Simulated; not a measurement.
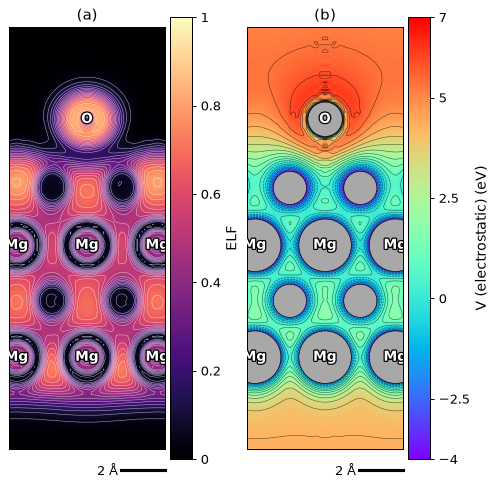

Mg$_{16}$O (slab). (a) electron localisation function; (b) electrostatic potential (local pseudopotential plus Hartree) felt by an electron on the (010) plane of the calculation cell, a cut from vacuum to vacuum. Grey discs cover the atomic cores in the potential map.

Not relaxed (largest force 1.6 eV/Å).

Level of theory: DFT PBE, scalar-relativistic, plane waves, PAW.

```
CELL_PARAMETERS angstrom
6.42014 0.00000 0.00000
-3.21007 5.56000 0.00000
0.00000 0.00000 24.71478
ATOMIC_POSITIONS crystal
Mg 0.33333 0.16667 0.16185
Mg 0.33333 0.66667 0.16185
Mg 0.83333 0.16667 0.16185
Mg 0.83333 0.66667 0.16185
Mg 0.16667 0.33333 0.26579
Mg 0.16667 0.83333 0.26579
Mg 0.66667 0.33333 0.26579
Mg 0.66667 0.83333 0.26579
Mg 0.33333 0.16667 0.36828
Mg 0.33333 0.66667 0.36828
Mg 0.83333 0.16667 0.36828
Mg 0.83333 0.66667 0.36828
Mg 0.16667 0.33333 0.47400
Mg 0.16667 0.83333 0.47400
Mg 0.66667 0.33333 0.47400
Mg 0.66667 0.83333 0.47400
O 0.33333 0.16667 0.60064
```

### Read the bonding off the picture.

- The plane passes through Mg and O nuclei.
- Atoms just off the plane (Mg, 0.9 Å away) can leave unmarked features too.
- Mg–Mg (3.21 Å): the ELF peaks at about 0.70 between the atoms.

The PBE single point behind this (17 atoms in its input) took 18 s (wall time) on 4 threads of Arm Neoverse V2, with a peak memory of 2 GiB. Command: `dft run input.yaml --threads 4 --pin off --max-ram 12288MiB --backend cpu --events-out ev --progress --plain --runs-dir out`. The host was shared with other jobs. The program was a development build.
